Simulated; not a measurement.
# Which axis? Three views of ScIrP

ScIrP, hexagonal, space group P6̄2m (No. 189); a = 6.301 Å and c = 3.870 Å. This is the relaxed structure, by PBE with D3(BJ) dispersion.

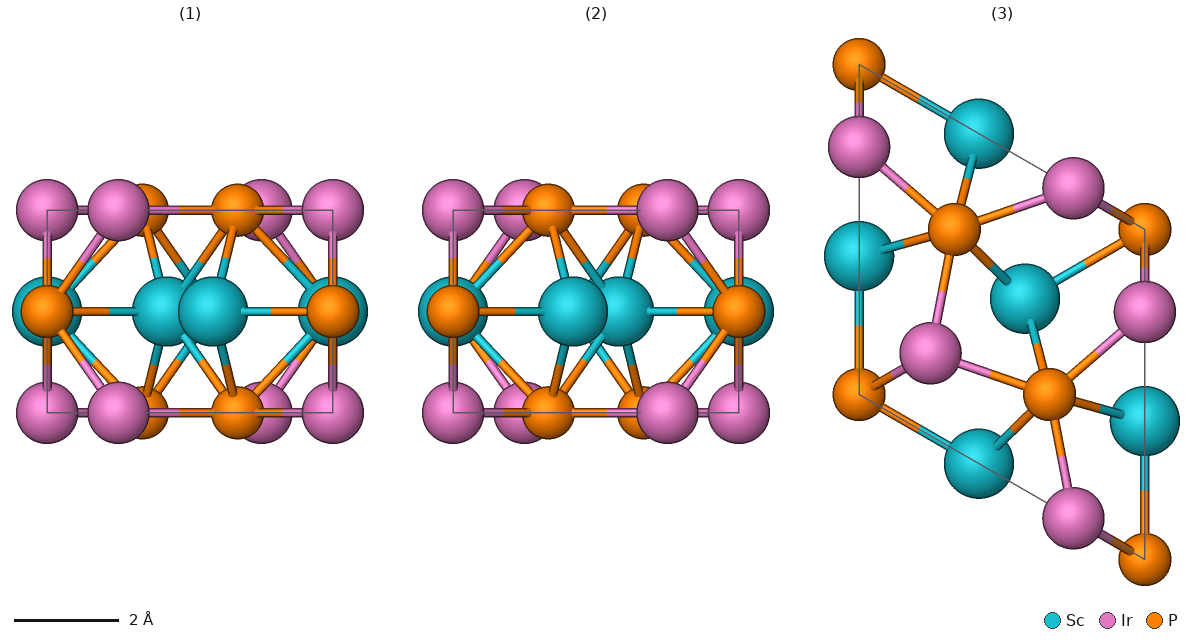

## Questions

1. Which panel looks down c?

## Answers

1. Panel (3). Down c the outline of a hexagonal cell is a rhombus with angles of 60° and 120°, 6.30 Å on a side. The other two show rectangles of 5.46 by 3.87 Å, since a and b make an angle of 120° and so one of them is seen foreshortened.

Atoms that lie behind one another merge in such a view: the 23 balls drawn show at 16 places down a, 16 places down b and 16 places down c.

The run (cell relaxation, PBE+D3(BJ), ScPIr, 9 atoms, k-mesh 6×6×8, cutoff 420 eV) took 22 s on 8 threads of Arm Neoverse V2, shared host.
